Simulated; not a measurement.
# Mo_Al (−1) in a 72-atom cell of AlN (P6_3mc)

How does the lattice of AlN (P6_3mc) respond to Mo_Al at charge −1, and which states lie at the filling edge? The model is a cell of 72 host atoms with 1 Al taken out and 1 Mo put in.

Main program and level: unnamed code; plane-wave PAW DFT, r2SCAN; relaxation and single points of a defect supercell at fixed charge in a uniform background.

### Step 1. The structure

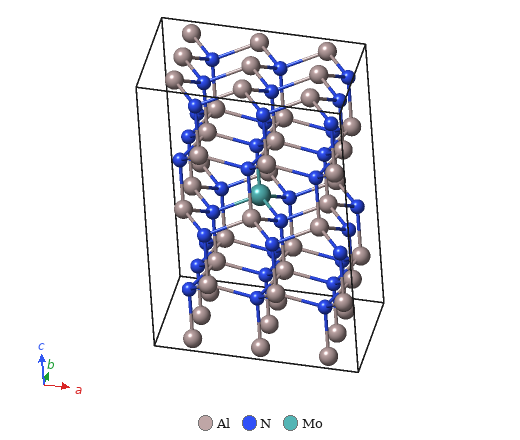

Start, viewed slightly off an axis; aluminium light grey, nitrogen blue, molybdenum teal. Some periodic images of atoms are drawn too.

The cell holds 72 atoms: 35 Al, 36 N and 1 Mo. Its edges and angles: a = 9.320 Å, b = 9.320 Å, c = 9.956 Å, α = 90.0°, β = 90.0°, γ = 120.0°. It derives from AlN (space group P6_3mc). Nearest the centre at fractional (0.444, 0.556, 0.500): Mo34 at 0.00 Å, N11 at 1.89 Å, N43 at 1.89 Å, N35 at 1.89 Å, N40 at 1.90 Å, Al9 at 3.07 Å, Al13 at 3.07 Å, Al41 at 3.07 Å. The cell carries charge −1.

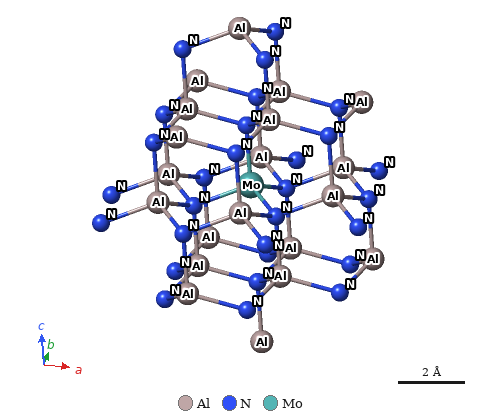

The atoms within 5 Å of the centre.

Coordinates:

```xyz
72
Lattice="9.3196 0.0000 0.0000 -4.6598 8.0710 0.0000 0.0000 0.0000 9.9565" Properties=species:S:1:pos:R:3 pbc="T T T"
Al    1.5533    0.8968    2.4852
Al    0.0000    1.7936    4.9743
N     1.5533    0.8968    4.3848
N     0.0000    1.7936    1.8957
Al    1.5533    0.8968    7.4634
Al    0.0000    1.7936    9.9525
N     1.5533    0.8968    9.3631
N     0.0000    1.7936    6.8739
Al    0.0000    3.5871    2.4852
Al   -1.5533    4.4839    4.9743
N     0.0000    3.5871    4.3848
N    -1.5533    4.4839    1.8957
Al    0.0000    3.5871    7.4634
Al   -1.5533    4.4839    9.9525
N     0.0000    3.5871    9.3631
N    -1.5533    4.4839    6.8739
Al   -1.5533    6.2774    2.4852
Al   -3.1065    7.1742    4.9743
N    -1.5533    6.2774    4.3848
N    -3.1065    7.1742    1.8957
Al   -1.5533    6.2774    7.4634
Al   -3.1065    7.1742    9.9525
N    -1.5533    6.2774    9.3631
N    -3.1065    7.1742    6.8739
Al    4.6598    0.8968    2.4852
Al    3.1065    1.7936    4.9743
N     4.6598    0.8968    4.3848
N     3.1065    1.7936    1.8957
Al    4.6598    0.8968    7.4634
Al    3.1065    1.7936    9.9525
N     4.6598    0.8968    9.3631
N     3.1065    1.7936    6.8739
Al    3.1065    3.5871    2.4852
Mo    1.5533    4.4839    4.9743
N     3.1065    3.5871    4.3848
N     1.5533    4.4839    1.8957
Al    3.1065    3.5871    7.4634
Al    1.5533    4.4839    9.9525
N     3.1065    3.5871    9.3631
N     1.5533    4.4839    6.8739
Al    1.5533    6.2774    2.4852
Al    0.0000    7.1742    4.9743
N     1.5533    6.2774    4.3848
N     0.0000    7.1742    1.8957
Al    1.5533    6.2774    7.4634
Al    0.0000    7.1742    9.9525
N     1.5533    6.2774    9.3631
N     0.0000    7.1742    6.8739
Al    7.7663    0.8968    2.4852
Al    6.2130    1.7936    4.9743
N     7.7663    0.8968    4.3848
N     6.2130    1.7936    1.8957
Al    7.7663    0.8968    7.4634
Al    6.2130    1.7936    9.9525
N     7.7663    0.8968    9.3631
N     6.2130    1.7936    6.8739
Al    6.2130    3.5871    2.4852
Al    4.6598    4.4839    4.9743
N     6.2130    3.5871    4.3848
N     4.6598    4.4839    1.8957
Al    6.2130    3.5871    7.4634
Al    4.6598    4.4839    9.9525
N     6.2130    3.5871    9.3631
N     4.6598    4.4839    6.8739
Al    4.6598    6.2774    2.4852
Al    3.1065    7.1742    4.9743
N     4.6598    6.2774    4.3848
N     3.1065    7.1742    1.8957
Al    4.6598    6.2774    7.4634
Al    3.1065    7.1742    9.9525
N     4.6598    6.2774    9.3631
N     3.1065    7.1742    6.8739
```

The host's dielectric constants go in as inputs: (4.49, 4.49, 4.72) for the electrons alone, (8.15, 8.15, 9.65) with the ions, computed on the host (DFPT, PBEsol, on the r2SCAN cell), and a cell off the functional's own equilibrium shifts the ionic part.

The cell's shortest repeat is 9.3 Å.

### Step 2. Relaxing the atoms, r2SCAN

Each atom starts 0.05 Å or so off its site in a random direction: a symmetric start keeps its symmetry, and would miss off-centre moves and Jahn–Teller distortions. Forces are taken at one point at (¼, ¼, ¼). The cell holds 1 electron more than the neutral one, with a uniform background that keeps it neutral on the whole.

Input file qm1.relax/input.yaml:

```yaml
crystal:
  lattice:
    - [9.31956554, 9.0e-08, 0.0]
    - [-4.65978284, 8.07098046, 0.0]
    - [0.0, 0.0, 9.95647772]
  atoms:
    - { symbol: Al, position: [0.22222222, 0.11111111, 0.24960167] }
    - { symbol: Al, position: [0.11111111, 0.22222222, 0.49960167] }
    - { symbol: "N", position: [0.22222222, 0.11111111, 0.44039833] }
    - { symbol: "N", position: [0.11111111, 0.22222222, 0.19039833] }
    - { symbol: Al, position: [0.22222222, 0.11111111, 0.74960167] }
    - { symbol: Al, position: [0.11111111, 0.22222222, 0.99960167] }
    - { symbol: "N", position: [0.22222222, 0.11111111, 0.94039833] }
    - { symbol: "N", position: [0.11111111, 0.22222222, 0.69039833] }
    - { symbol: Al, position: [0.22222222, 0.44444444, 0.24960167] }
    - { symbol: Al, position: [0.11111111, 0.55555556, 0.49960167] }
    - { symbol: "N", position: [0.22222222, 0.44444444, 0.44039833] }
    - { symbol: "N", position: [0.11111111, 0.55555556, 0.19039833] }
    - { symbol: Al, position: [0.22222222, 0.44444444, 0.74960167] }
    - { symbol: Al, position: [0.11111111, 0.55555556, 0.99960167] }
    - { symbol: "N", position: [0.22222222, 0.44444444, 0.94039833] }
    - { symbol: "N", position: [0.11111111, 0.55555556, 0.69039833] }
    - { symbol: Al, position: [0.22222222, 0.77777778, 0.24960167] }
    - { symbol: Al, position: [0.11111111, 0.88888889, 0.49960167] }
    - { symbol: "N", position: [0.22222222, 0.77777778, 0.44039833] }
    - { symbol: "N", position: [0.11111111, 0.88888889, 0.19039833] }
    - { symbol: Al, position: [0.22222222, 0.77777778, 0.74960167] }
    - { symbol: Al, position: [0.11111111, 0.88888889, 0.99960167] }
    - { symbol: "N", position: [0.22222222, 0.77777778, 0.94039833] }
    - { symbol: "N", position: [0.11111111, 0.88888889, 0.69039833] }
    - { symbol: Al, position: [0.55555556, 0.11111111, 0.24960167] }
    - { symbol: Al, position: [0.44444444, 0.22222222, 0.49960167] }
    - { symbol: "N", position: [0.55555556, 0.11111111, 0.44039833] }
    - { symbol: "N", position: [0.44444444, 0.22222222, 0.19039833] }
    - { symbol: Al, position: [0.55555556, 0.11111111, 0.74960167] }
    - { symbol: Al, position: [0.44444444, 0.22222222, 0.99960167] }
    - { symbol: "N", position: [0.55555556, 0.11111111, 0.94039833] }
    - { symbol: "N", position: [0.44444444, 0.22222222, 0.69039833] }
    - { symbol: Al, position: [0.55555556, 0.44444444, 0.24960167] }
    - { symbol: Mo, position: [0.44444444, 0.55555556, 0.49960167] }
    - { symbol: "N", position: [0.55555556, 0.44444444, 0.44039833] }
    - { symbol: "N", position: [0.44444444, 0.55555556, 0.19039833] }
    - { symbol: Al, position: [0.55555556, 0.44444444, 0.74960167] }
    - { symbol: Al, position: [0.44444444, 0.55555556, 0.99960167] }
    - { symbol: "N", position: [0.55555556, 0.44444444, 0.94039833] }
    - { symbol: "N", position: [0.44444444, 0.55555556, 0.69039833] }
    - { symbol: Al, position: [0.55555556, 0.77777778, 0.24960167] }
    - { symbol: Al, position: [0.44444444, 0.88888889, 0.49960167] }
    - { symbol: "N", position: [0.55555556, 0.77777778, 0.44039833] }
    - { symbol: "N", position: [0.44444444, 0.88888889, 0.19039833] }
    - { symbol: Al, position: [0.55555556, 0.77777778, 0.74960167] }
    - { symbol: Al, position: [0.44444444, 0.88888889, 0.99960167] }
    - { symbol: "N", position: [0.55555556, 0.77777778, 0.94039833] }
    - { symbol: "N", position: [0.44444444, 0.88888889, 0.69039833] }
    - { symbol: Al, position: [0.88888889, 0.11111111, 0.24960167] }
    - { symbol: Al, position: [0.77777778, 0.22222222, 0.49960167] }
    - { symbol: "N", position: [0.88888889, 0.11111111, 0.44039833] }
    - { symbol: "N", position: [0.77777778, 0.22222222, 0.19039833] }
    - { symbol: Al, position: [0.88888889, 0.11111111, 0.74960167] }
    - { symbol: Al, position: [0.77777778, 0.22222222, 0.99960167] }
    - { symbol: "N", position: [0.88888889, 0.11111111, 0.94039833] }
    - { symbol: "N", position: [0.77777778, 0.22222222, 0.69039833] }
    - { symbol: Al, position: [0.88888889, 0.44444444, 0.24960167] }
    - { symbol: Al, position: [0.77777778, 0.55555556, 0.49960167] }
    - { symbol: "N", position: [0.88888889, 0.44444444, 0.44039833] }
    - { symbol: "N", position: [0.77777778, 0.55555556, 0.19039833] }
    - { symbol: Al, position: [0.88888889, 0.44444444, 0.74960167] }
    - { symbol: Al, position: [0.77777778, 0.55555556, 0.99960167] }
    - { symbol: "N", position: [0.88888889, 0.44444444, 0.94039833] }
    - { symbol: "N", position: [0.77777778, 0.55555556, 0.69039833] }
    - { symbol: Al, position: [0.88888889, 0.77777778, 0.24960167] }
    - { symbol: Al, position: [0.77777778, 0.88888889, 0.49960167] }
    - { symbol: "N", position: [0.88888889, 0.77777778, 0.44039833] }
    - { symbol: "N", position: [0.77777778, 0.88888889, 0.19039833] }
    - { symbol: Al, position: [0.88888889, 0.77777778, 0.74960167] }
    - { symbol: Al, position: [0.77777778, 0.88888889, 0.99960167] }
    - { symbol: "N", position: [0.88888889, 0.77777778, 0.94039833] }
    - { symbol: "N", position: [0.77777778, 0.88888889, 0.69039833] }
  host:
    repeats: [3, 3, 2]
    atoms:
      - { symbol: Al, position: [0.66666667, 0.33333333, 0.49920333] }
      - { symbol: Al, position: [0.33333333, 0.66666667, 0.99920333] }
      - { symbol: "N", position: [0.66666667, 0.33333333, 0.88079667] }
      - { symbol: "N", position: [0.33333333, 0.66666667, 0.38079667] }
total_charge: -1
basis:
  ecutwfc: 500
  xc_grid: 2
hamiltonian:
  xc: r2scan
  pseudopotentials: { kind: paw, paw: { folder: soft_1 } }
kpoints:
  mp_grid: { grid: [1, 1, 1], shift: [0.25, 0.25, 0.25] }
scf:
  occupations: { method: fixed }
  max_iter: 60
output:
  forces: true
  charged_corrections:
    epsilon: [4.49, 4.49, 4.72]
    static_epsilon: [8.15, 8.15, 9.65]
    defect_position: [0.444444, 0.555556, 0.499602]
relax:
  f_tol: 0.02
  max_steps: 80
  random_displacement: { amplitude: 0.05, seed: 2638 }
checkpoint:
  write: "../qm1.relax.run"
  compress: false
  write_wavefunctions: true
  write_every: 100000
```

Started as:

```console
$ dft run input.yaml --threads 4 --pin off --max-ram 15073MiB --backend cpu --events-out ev --progress --plain --runs-dir out
```

Numbers of over 12 decimals in the logs are rounded to 6 here.

Output:

```text
[... repeated set-up lines and file paths are left out, and long positions are rounded to six places ...]
Engine: dft, aarch64-unknown-linux-gnu
Pseudopotentials: kind: paw
Pseudopotential: Al, paw, valence charge 3, recommended cutoff 500 eV (meta_gga), soft_1/Al.paw
Pseudopotential: N, paw, valence charge 5, recommended cutoff 500 eV (meta_gga), soft_1/N.paw
Pseudopotential: Mo, paw, valence charge 14, recommended cutoff 500 eV (meta_gga), soft_1/Mo.paw
Functional definition: r2SCAN
  parameter k0 = 0.174
  parameter k1 = 0.065
  parameter a1 = 4.9479
  exchange = r2scan_x(k0 = k0, k1 = k1, a1 = a1)
  correlation = r2scan_c
Crystal: 72 atoms, lattice volume = 748.907 Å³
Basis set: ecut = 500 eV, 18913 PW (Γ), exchange–correlation on 144×144×150 points (8 copies of the dense FFT grid, shifted against one another)
Bands: 222, of which v1, the nominal top of the filled ones, is band 150 counted from 1 (149 counted from 0)
Symmetry: 1 space group operations
k-points: 1
Non-local potential: Al, projectors of the file, l = 0: 2, l = 1: 2, l = 2: 1
Non-local potential: N, projectors of the file, l = 0: 2, l = 1: 2, l = 2: 1
Non-local potential: Mo, projectors of the file, l = 0: 3, l = 1: 2, l = 2: 2, l = 3: 1
PAW form: soft (Blöchl's): semilocal exchange-correlation on the pseudo side does not see the compensation charge
PAW frozen core: Al, regenerated for the run's functional (the file was generated under x = pbe(κ = 0.804, μ = 0.219515), c = pbe(β = 0.066725))
PAW frozen core: N, regenerated for the run's functional (the file was generated under x = pbe(κ = 0.804, μ = 0.219515), c = pbe(β = 0.066725))
PAW frozen core: Mo, regenerated for the run's functional (the file was generated under x = pbe(κ = 0.804, μ = 0.219515), c = pbe(β = 0.066725))
PAW one-centre angular grid: Al, 302 points (default); XC on 160 Gauss nodes
PAW one-centre angular grid: N, 302 points (default); XC on 160 Gauss nodes
PAW one-centre angular grid: Mo, 590 points (default); XC on 160 Gauss nodes
Initial density: superposition of atomic densities (chi_scale 0.1, normalization cell, long waves kept (reshape's long-wave potential 0.08 eV rms))
Initial wavefunctions: pseudopotential atomic-orbital guess
Functional: x = r2scan, c = r2scan; τ floored in thin density (d = 2e-4 eV/Å³)
SCF iter   1: F=—  HF=-37865.417507 eV  |F-HF|=—  |Δ(HF+E_count)|=         —  Δρ=1.32e-1  dr2=1.59e2  dr2_τ=1.93e1  ethr=3.10e-3  ⟨swp⟩=5.0  Hψ=835  notcnv=0  defer=68
preconditioner: auto → Resta (q_TF=auto, 2.342 Å⁻¹)  ε∞=3.4  [insulator: Δε(μ)=0.372 eV  Ē_g=14.995 eV  n_scr=162 (ndim 8)  ℏωp=23.2 eV  f_vac=0.000  ε∞_Penn≈3.4]
SCF iter   2: F=—  HF=-37827.764246 eV  |F-HF|=—  |Δ(HF+E_count)|=    3.77e1  Δρ=4.68e-2  dr2=1.11e1  dr2_τ=3.52e0  ethr=3.10e-3  ⟨swp⟩=4.0  Hψ=534  notcnv=0  defer=67
SCF iter   3: F=—  HF=-37831.450620 eV  |F-HF|=—  |Δ(HF+E_count)|=    3.69e0  Δρ=2.37e-2  dr2=2.75e0  dr2_τ=1.54e-1  ethr=3.10e-3  ⟨swp⟩=3.0  Hψ=325  notcnv=0  defer=69
SCF iter   4: F=—  HF=-37831.786150 eV  |F-HF|=—  |Δ(HF+E_count)|=   3.36e-1  Δρ=4.04e-3  dr2=1.54e-1  dr2_τ=2.24e-2  ethr=9.18e-4  ⟨swp⟩=3.0  Hψ=304  notcnv=0  defer=69
SCF iter   5: F=—  HF=-37831.770141 eV  |F-HF|=—  |Δ(HF+E_count)|=   1.60e-2  Δρ=2.35e-3  dr2=8.35e-2  dr2_τ=6.57e-3  ethr=5.15e-5  ⟨swp⟩=3.0  Hψ=384  notcnv=0  defer=70
SCF iter   6: F=—  HF=-37831.762908 eV  |F-HF|=—  |Δ(HF+E_count)|=   7.23e-3  Δρ=7.76e-4  dr2=4.86e-3  dr2_τ=7.60e-4  ethr=2.78e-5  ⟨swp⟩=4.0  Hψ=172  notcnv=0  defer=70
SCF iter   7: F=—  HF=-37831.762317 eV  |F-HF|=—  |Δ(HF+E_count)|=   5.91e-4  Δρ=2.98e-4  dr2=9.39e-4  dr2_τ=2.97e-5  ethr=1.62e-6  ⟨swp⟩=3.0  Hψ=373  notcnv=0  defer=70
SCF iter   8: F=—  HF=-37831.762377 eV  |F-HF|=—  |Δ(HF+E_count)|=   6.03e-5  Δρ=8.47e-5  dr2=6.22e-5  dr2_τ=6.16e-6  ethr=3.13e-7  ⟨swp⟩=2.0  Hψ=267  notcnv=0  defer=70
SCF iter   9: F=-37831.762374 eV  HF=-37831.762376 eV  |F-HF|=2.27e-6  |Δ(HF+E_count)|=   1.15e-6  Δρ=2.27e-5  dr2=4.74e-6  dr2_τ=4.91e-7  ethr=3.33e-9  ⟨swp⟩=5.0  Hψ=609  notcnv=0
SCF 1 converged in 9 iterations: F = -37831.762374 eV  dr2 = 4.74e-6
  greatest PAW one-centre occupation: 1.000 electrons in one spin orbital (limit 2), on the Mo atom at site 33 (counted from 0), in its partial waves of l = 0
relax step   1: F+E_penalty+E_count = -37831.76237400 eV  Δ(F+E_penalty+E_count) = +0.000e0 eV  max|allowed force component| = 6.366e0 eV/Å  Δτ_max = 0.0000 Å  (9 SCF iters, dr2 threshold 1.00e-5 eV, accepted)
[...]
relax step   2: F+E_penalty+E_count = -37835.08952181 eV  Δ(F+E_penalty+E_count) = -3.327e0 eV  max|allowed force component| = 2.959e0 eV/Å  Δτ_max = 0.1640 Å  (7 SCF iters, dr2 threshold 1.00e-4 eV, accepted)
relax step   3: F+E_penalty+E_count = -37836.39443371 eV  Δ(F+E_penalty+E_count) = -1.305e0 eV  max|allowed force component| = 1.819e0 eV/Å  Δτ_max = 0.1937 Å  (7 SCF iters, dr2 threshold 1.00e-4 eV, accepted)
relax step   4: F+E_penalty+E_count = -37836.65140584 eV  Δ(F+E_penalty+E_count) = -2.570e-1 eV  max|allowed force component| = 4.902e-1 eV/Å  Δτ_max = 0.1801 Å  (7 SCF iters, dr2 threshold 1.00e-4 eV, accepted)
relax step   5: F+E_penalty+E_count = -37836.71509381 eV  Δ(F+E_penalty+E_count) = -6.369e-2 eV  max|allowed force component| = 1.507e-1 eV/Å  Δτ_max = 0.0558 Å  (6 SCF iters, dr2 threshold 1.74e-5 eV, accepted)
relax step   6: F+E_penalty+E_count = -37836.70580717 eV  Δ(F+E_penalty+E_count) = +9.287e-3 eV  max|allowed force component| = 2.381e-1 eV/Å  Δτ_max = 0.0234 Å  (7 SCF iters, dr2 threshold 1.65e-6 eV, rejected (line search))
relax step   7: F+E_penalty+E_count = -37836.71825663 eV  Δ(F+E_penalty+E_count) = -3.163e-3 eV  max|allowed force component| = 3.533e-2 eV/Å  Δτ_max = 0.0115 Å  (7 SCF iters, accepted)
[...]
relax step   8: F+E_penalty+E_count = -37836.71861675 eV  Δ(F+E_penalty+E_count) = -3.601e-4 eV  max|allowed force component| = 1.338e-2 eV/Å  Δτ_max = 0.0052 Å  (6 SCF iters, accepted)
NSCF: frozen V_eff on 1 k-points
the band table was solved once a step of the walk had ended and its energy, with any forces and stress, was formed, with the checks that follow a solve (1191 applications of the Hamiltonian). They found nothing against the state; [...]
iter 1 solved again at ethr=2.68e-11 eV; its pass at ethr=3.10e-3 eV (dr2=8.05e-8 eV) is discarded
SCF iter   1: F=—  HF=-37836.718617 eV  |F-HF|=—  |Δ(HF+E_count)|=         —  Δρ=2.60e-6  dr2=8.08e-8  dr2_τ=1.10e-8  ethr=2.68e-11  ⟨swp⟩=1.0  Hψ=619  notcnv=0
SCF iter   2: F=-37836.718617 eV  HF=-37836.718617 eV  |F-HF|=5.33e-9  |Δ(HF+E_count)|=   9.42e-9  Δρ=1.02e-6  dr2=1.19e-8  dr2_τ=3.69e-9  ethr=2.68e-11  ⟨swp⟩=4.0  Hψ=528  notcnv=0
SCF 9 converged in 2 iterations: F = -37836.718617 eV  dr2 = 1.19e-8
NSCF: frozen V_eff on 1 k-points
the band table was solved once a step of the walk had ended and its energy, with any forces and stress, was formed, with the checks that follow a solve (784 applications of the Hamiltonian). They found nothing against the state; [...]
SCF converged after 2 iterations
Free energy (F): -37836.718617 eV
Harris-Foulkes:  -37836.718617 eV  (|F-HF|=5.33e-9)
Internal energy: -37836.718617 eV  (E = F + TS)
E sigma→0 (E₀):  -37836.718617 eV
Fermi energy:    10.579965 eV
--- Per-component energies (eV) ---
  E_band       = 264.516136
  E_kinetic    = 6101.575132
  E_local      = -9305.227385  (includes V_loc(G=0)·N_el)
  E_nonlocal   = 1716.957029
  E_hartree    = 3514.498154
  E_xc         = -3612.677734
  E_vxc        = -4471.798331  (∫ρ·V_xc dr)
  E_paw        = -24536.208021  (= ΣΔE_a)
  E_vpaw       = -1047.843605  (= ΣTr[D̂ρ^β])
  E_aug_tail   = 0.000399  (compensation charges beyond the density's cutoff)
  E_vtau       = 241.859634  (kinetic-family band-sum trace: ∫τ·v_τ [+ j·A + Jᵃ·Aᵃ] dr)
  E_ewald      = -11712.246873
  E_core_change = -3.389317  (= ΣΔE_core)
  E_smearing   = -0.000000  (= −TS)
  E_closure    = 0.000000  (closes the sum)
  E_deformation_potential = -17.509447  (in the stress; not in F)
  Σ components = -37836.718617   (vs F -37836.718617, Δ=0.00e0)
--- Forces (eV/Å), atoms counted from 1 ---
  atom   1  Al     0.00046157    -0.00066859    -0.00038178
  atom   2  Al    -0.00013807     0.00237689    -0.00064306
  [... 6 atoms left out ...]
  atom   9  Al     0.00549702     0.00262863     0.01181172
  [... 1 atom left out ...]
  atom  11  N     -0.01015928    -0.01343579     0.00475440
  [... 1 atom left out ...]
  atom  13  Al    -0.00136399     0.00199801     0.00247342
  [... 20 atoms left out ...]
  atom  34  Mo     0.00620206    -0.00198519     0.00265910
  atom  35  N     -0.00254687    -0.00061810     0.00078864
  [... 1 atom left out ...]
  atom  37  Al     0.00146596     0.00061087     0.00612173
  [... 2 atoms left out ...]
  atom  40  N     -0.00495785     0.00574840    -0.00261036
  atom  41  Al    -0.00290437    -0.00354935     0.00226889
  [... 1 atom left out ...]
  atom  43  N      0.00482773     0.00071246     0.00334688
  [... 1 atom left out ...]
  atom  45  Al    -0.00072455    -0.00149352     0.00453064
  [... 27 atoms left out ...]
  max |Σ_I F_I| component: 7.00e-2 eV/Å
--- Charged-cell corrections in eV (Makov–Payne, q = -1.000 e, ε = [8.150, 8.150, 9.650]) ---
  F (periodic)     = -37836.718617  (uncorrected; the corrections below are reported, never added to it)
  E_corr1          = +0.262777  (monopole, q²α_M/2ε̄L, of the cell on which ε is isotropic)
  F Makov-Payne    = -37836.455839  (F + E_corr1; no measured alignment; for a localised charge, not one spread in a band: unchecked)
  no potential alignment in this run, which stands beside a crystal: run the host's input off dft write-host-input, and read the two finished runs by dft place-levels (neither reads a slab, a wire or a sheet, whose cell leaves a vacuum)
--- Band table (eV) ---
  k-point 0: bands = ["-52.0757", "-25.8400", "-25.8377", "-25.1149", [... 214 left out ...] "18.0011", "18.0489", "18.0840", "18.1787"]
--- Relaxed structure (8 steps of the walk, 7 accepted, 0 SCFs on fresh bases) ---
  F+E_penalty+E_count = -37836.71861675 eV   max|allowed force component| = 1.338e-2 eV/Å
  atoms:
    - { symbol: Al, position: [0.223867, 0.113714, 0.250341] }
    - { symbol: Al, position: [0.108093, 0.220289, 0.502964] }
    [... 6 atoms left out ...]
    - { symbol: Al, position: [0.219303, 0.443567, 0.250392] }
    [... 1 atom left out ...]
    - { symbol: N, position: [0.192953, 0.430733, 0.436582] }
    [... 1 atom left out ...]
    - { symbol: Al, position: [0.227086, 0.447450, 0.746147] }
    [... 20 atoms left out ...]
    - { symbol: Mo, position: [0.445675, 0.555955, 0.449197] }
    - { symbol: N, position: [0.571416, 0.430188, 0.436400] }
    [... 1 atom left out ...]
    - { symbol: Al, position: [0.554317, 0.447221, 0.746256] }
    [... 2 atoms left out ...]
    - { symbol: N, position: [0.445480, 0.556201, 0.687241] }
    - { symbol: Al, position: [0.557872, 0.782088, 0.250624] }
    [... 1 atom left out ...]
    - { symbol: N, position: [0.570948, 0.808797, 0.436840] }
    [... 1 atom left out ...]
    - { symbol: Al, position: [0.554183, 0.774585, 0.746109] }
    [... 27 atoms left out ...]
```

It took 2 min on 4 threads of Arm Neoverse V1, shared host; peak memory 1.7 GiB; 7.6 min of CPU time.

(Continued in part 2 of 2.)

[Logs are printed without paths, hosts, clocks, repeated set-up lines and the standing remarks that a program may print on its own settings, such as how far it seeks lower states.]

[Hosts, paths, dates, database ids (printed as entryN), source tags and the programs' standing remarks are cut or masked in the printed files.]

[A defect's name tells the site on which it was built; relaxed atoms can leave that site.]

[For some hosts the program warned that the k-mesh of the response run may be too coarse for force constants and the static dielectric constant; such warnings are not shown here.]
